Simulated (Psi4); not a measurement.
# CBr2F2 (dibromodifluoromethane) at wB97X/cc-pVDZ

What is the energy change on altering one bond length of CBr2F2 (dibromodifluoromethane) at wB97X/cc-pVDZ? 

The results are computed with Psi4 1.11.

**Measured values to compare with.**

From NIST CCCBDB, for the gas: dipole moment 0.66 D.

The runs below are set against these values where they give the same quantity.

## (1) Starting point

CBr2F2 has 5 atoms, charge 0, and is taken as a singlet. SMILES: `FC(F)(Br)Br`. Geometry: relaxed at PBE0-D4/def2-TZVP.

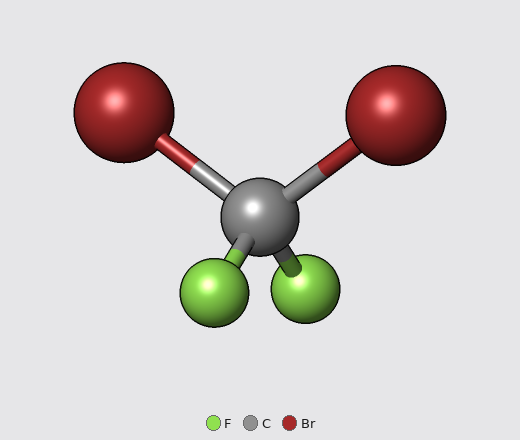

Viewed from a chosen angle; fluorine green, carbon grey, bromine red.

## (2) Energy and gradient at wB97X/cc-pVDZ

Input file cbr2f2.json:

```json
{
 "schema_name": "qcschema_input",
 "schema_version": 1,
 "molecule": {
  "schema_name": "qcschema_molecule",
  "schema_version": 2,
  "symbols": ["F", "C", "F", "Br", "Br"],
  "geometry": [-1.83379023, -0.21429494, 1.86383688, 0.00907069, -0.16554001, 0.1717761, 1.72872146, -1.85457722, 0.84395169, -1.34038274, -1.0605143, -3.10311927, 1.53067816, 3.15565366, 0.14550891],
  "molecular_charge": 0,
  "molecular_multiplicity": 1,
  "fix_symmetry": "c1"
 },
 "driver": "gradient",
 "model": {
  "method": "wb97x",
  "basis": "cc-pVDZ"
 },
 "keywords": {
  "puream": true,
  "e_convergence": 1e-09,
  "d_convergence": 1e-08,
  "scf_type": "pk",
  "dft_radial_points": 99,
  "dft_spherical_points": 590,
  "scf_properties": ["MAYER_INDICES", "MULLIKEN_CHARGES", "DIPOLE"]
 }
}
```

Command:

```bash
$ psi4 --qcschema cbr2f2.json -n 1 --memory 1600MB
```

stdout:

```text
[...]
  Running in c1 symmetry.
[...]
  Nuclear repulsion =  629.560197385221045
[...]
  Multiplicity = 1
[...]
  Nalpha       = 47
  Nbeta        = 47
[...]
    Number of basis functions: 96
[...]
   @RKS iter   1: -5385.70060024421036   -2.62037e+00   9.90201e-03 DIIS/ADIIS
[...]
   @RKS iter  12: -5386.04285788803190   -3.63798e-12   5.79908e-09 DIIS
[...]
    Orbital Energies [Eh]
    ---------------------
    Doubly Occupied:
       1A   -482.686467     2A   -482.686463     3A    -62.567756
       4A    -62.567752     5A    -56.385738     6A    -56.385733
       7A    -56.381800     8A    -56.381795     9A    -56.381769
      10A    -56.381765    11A    -24.819907    12A    -24.819893
      13A    -10.546889    14A     -8.833004    15A     -8.832956
      16A     -6.667766    17A     -6.667761    18A     -6.652827
      19A     -6.652821    20A     -6.652745    21A     -6.652739
      22A     -2.787799    23A     -2.787788    24A     -2.783761
      25A     -2.783753    26A     -2.783703    27A     -2.783695
      28A     -2.771921    29A     -2.771921    30A     -2.771914
      31A     -2.771913    32A     -1.453725    33A     -1.383978
      34A     -0.988356    35A     -0.933819    36A     -0.808727
[...]
  @RKS Final Energy: -5386.04285788803190
   => Energetics <=
    Nuclear Repulsion Energy =            629.5601973852210449
    One-Electron Energy =               -8747.8402353056080756
    Two-Electron Energy =                2896.0637911020535284
    DFT Exchange-Correlation Energy =    -163.8266110696981457
    Empirical Dispersion Energy =           0.0000000000000000
    VV10 Nonlocal Energy =                  0.0000000000000000
    Total Energy =                      -5386.0428578880319037
[...]
 Multipole Moments:
 ------------------------------------------------------------------------------------
     Multipole            Electronic (a.u.)      Nuclear  (a.u.)        Total (a.u.)
 ------------------------------------------------------------------------------------
 L = 1.  Multiply by 2.5417464519 to convert [e a0] to [Debye]
 Dipole X            :          0.1759609           -0.1695889            0.0063721
 Dipole Y            :          2.4806975           -2.3906191            0.0900784
 Dipole Z            :         -3.3750419            3.2526270           -0.1224149
 Magnitude           :                                                    0.1521188
[...]
  Mulliken Charges: (a.u.)
   Center  Symbol    Alpha    Beta     Spin     Total
       1     F     4.55399  4.55399  0.00000 -0.10799
       2     C     2.90333  2.90333  0.00000  0.19334
       3     F     4.55401  4.55401  0.00000 -0.10802
       4    BR    17.49434 17.49434  0.00000  0.01132
       5    BR    17.49433 17.49433  0.00000  0.01135
   Total alpha = 47.00000, Total beta = 47.00000, Total charge =  0.00000
  Mayer Bond Indices:
[...]
  -Total Gradient:
     Atom            X                  Y                   Z
    ------   -----------------  -----------------  -----------------
       1        0.005478168242    -0.000287492321    -0.004461515165
       2       -0.000317800670    -0.004299291796     0.005878929029
       3       -0.005157553061     0.004598162700    -0.001414286236
       4        0.000068481242     0.000097837414     0.000067330527
       5       -0.000070911430    -0.000103591380    -0.000078102068
[...]
```

The result, in JSON:

```text
{
 "driver": "gradient",
 "model": {
  "method": "wb97x",
  "basis": "cc-pVDZ"
 },
 "success": true,
 "return_result": [0.0054781682420873, -0.0002874923208845085, -0.004461515164851798, -0.0003178006702250352, -0.004299291796242388, 0.00587892902946488, -0.005157553061445941, 0.004598162699600922, -0.001414286235748019, 6.84812419124714e-05, 9.783741403304735e-05, 6.733052694853081e-05, -7.091142955027718e-05, -0.00010359137955534559, -7.810206833775216e-05],
 "properties": {
  "calcinfo_nbasis": 96,
  "calcinfo_nmo": 96,
  "calcinfo_nalpha": 47,
  "calcinfo_nbeta": 47,
  "calcinfo_natom": 5,
  "nuclear_repulsion_energy": 629.560197385221,
  "return_energy": -5386.042857888032,
  "return_gradient": [0.0054781682420873, -0.0002874923208845085, -0.004461515164851798, -0.0003178006702250352, -0.004299291796242388, 0.00587892902946488, -0.005157553061445941, 0.004598162699600922, -0.001414286235748019, 6.84812419124714e-05, 9.783741403304735e-05, 6.733052694853081e-05, -7.091142955027718e-05, -0.00010359137955534559, -7.810206833775216e-05],
  "scf_one_electron_energy": -8747.840235305608,
  "scf_two_electron_energy": 2896.0637911020535,
  "scf_xc_energy": -163.82661106969815,
  "scf_dipole_moment": [0.006372054224661028, 0.09007838017306691, -0.12241489772050729],
  "scf_total_energy": -5386.042857888032,
  "scf_total_gradient": [0.0054781682420873, -0.0002874923208845085, -0.004461515164851798, -0.0003178006702250352, -0.004299291796242388, 0.00587892902946488, -0.005157553061445941, 0.004598162699600922, -0.001414286235748019, 6.84812419124714e-05, 9.783741403304735e-05, 6.733052694853081e-05, -7.091142955027718e-05, -0.00010359137955534559, -7.810206833775216e-05],
  "scf_iterations": 12
 }
}
```

Run time: 4.6 min. Hardware: 1 thread of Intel Xeon 6975P-C (Granite Rapids), shared host; peak memory 0.98 GiB.

## (3) The distorted shape: a single-point energy at wB97X/cc-pVDZ

Input file input.dat:

```
memory 1600 MB

molecule {
  0 1
  F
  C 1 1.324168
  F 2 1.324198 1 108.13847
  Br 2 1.933268 1 109.22914 3 118.76606
  Br 2 2.5132 1 109.22728 3 -118.76872
  symmetry c1
}

set {
  basis cc-pVDZ
  reference rks
  puream true
  e_convergence 1e-09
  d_convergence 1e-08
  scf_type pk
  dft_radial_points 99
  dft_spherical_points 590
}

energy_value, wavefunction = energy("wb97x", return_wfn=True)
oeprop(wavefunction, "LOWDIN_CHARGES", "DIPOLE", "MULLIKEN_CHARGES", title="WB97X")
```

Command:

```bash
$ psi4 -i input.dat -o output.dat -n 1
```

output.dat, shortened:

```text
[...]
  Running in c1 symmetry.
[...]
  Nuclear repulsion =  568.817090463646991
[...]
  Multiplicity = 1
[...]
  Nalpha       = 47
  Nbeta        = 47
[...]
    Number of basis functions: 96
[...]
   @RKS iter   1: -5385.54403508478754   -2.89098e+00   1.03646e-02 DIIS/ADIIS
[...]
   @RKS iter  14: -5385.99129398572404   -1.72804e-11   9.96725e-09 DIIS
[...]
  @RKS Final Energy: -5385.99129398572404
   => Energetics <=
    Nuclear Repulsion Energy =            568.8170904636469913
    One-Electron Energy =               -8626.1340537719297572
    Two-Electron Energy =                2835.0309340459502891
    DFT Exchange-Correlation Energy =    -163.7052647233908829
    Empirical Dispersion Energy =           0.0000000000000000
    VV10 Nonlocal Energy =                  0.0000000000000000
    Total Energy =                      -5385.9912939857222227
[...]
 Multipole Moments:
 ------------------------------------------------------------------------------------
     Multipole            Electronic (a.u.)      Nuclear  (a.u.)        Total (a.u.)
 ------------------------------------------------------------------------------------
 L = 1.  Multiply by 2.5417464519 to convert [e a0] to [Debye]
 Dipole X            :          0.1237157            0.6291000            0.7528156
 Dipole Y            :          3.4628935           -3.6168783           -0.1539847
 Dipole Z            :          2.5095950           -2.6212329           -0.1116379
 Magnitude           :                                                    0.7764700
[...]
  Mulliken Charges: (a.u.)
   Center  Symbol    Alpha    Beta     Spin     Total
       1     F     4.53759  4.53759  0.00000 -0.07518
       2     C     2.87885  2.87885  0.00000  0.24230
       3     F     4.53761  4.53761  0.00000 -0.07522
       4    BR    17.46515 17.46515  0.00000  0.06970
       5    BR    17.58080 17.58080  0.00000 -0.16159
   Total alpha = 47.00000, Total beta = 47.00000, Total charge =  0.00000
  Lowdin Charges: (a.u.)
   Center  Symbol    Alpha    Beta     Spin     Total
       1     F     4.44905  4.44905  0.00000  0.10189
[...]
```

Wall time 64 s (1 thread of Intel Xeon 6975P-C (Granite Rapids), shared host); peak memory 0.97 GiB.

## (4) Outcome

Level: wB97X/cc-pVDZ.

| quantity | value |
| --- | --- |
| first shape: total energy | -5386.04286 Eh |
| first shape: dipole moment | 0.39 D |
| first shape: HOMO energy | -10.82 eV |
| first shape: LUMO energy | 0.77 eV |
| first shape: HOMO–LUMO gap | 11.59 eV |
| first shape: largest force on an atom | 0.375 eV/Å |
| distorted shape: total energy | -5385.99129 Eh |
| distorted shape: dipole moment | 1.97 D |
| distorted shape: HOMO energy | -10.58 eV |
| distorted shape: LUMO energy | -2.07 eV |
| distorted shape: HOMO–LUMO gap | 8.50 eV |
| energy change with the C2–Br5 bond stretched from 1.933 to 2.513 Å | 1.403 eV |

**Reading.** With the C2–Br5 bond stretched from 1.933 to 2.513 Å the energy rises by 1.40 eV (135 kJ/mol). The first shape isn't relaxed at this level, so the change isn't measured from a minimum. The largest force (first shape) is 0.37 eV/Å: the shape isn't a stationary point for this species at this level. The measured dipole moment is 0.66 D (NIST CCCBDB); the computed value is 0.27 D (41 %) too low.
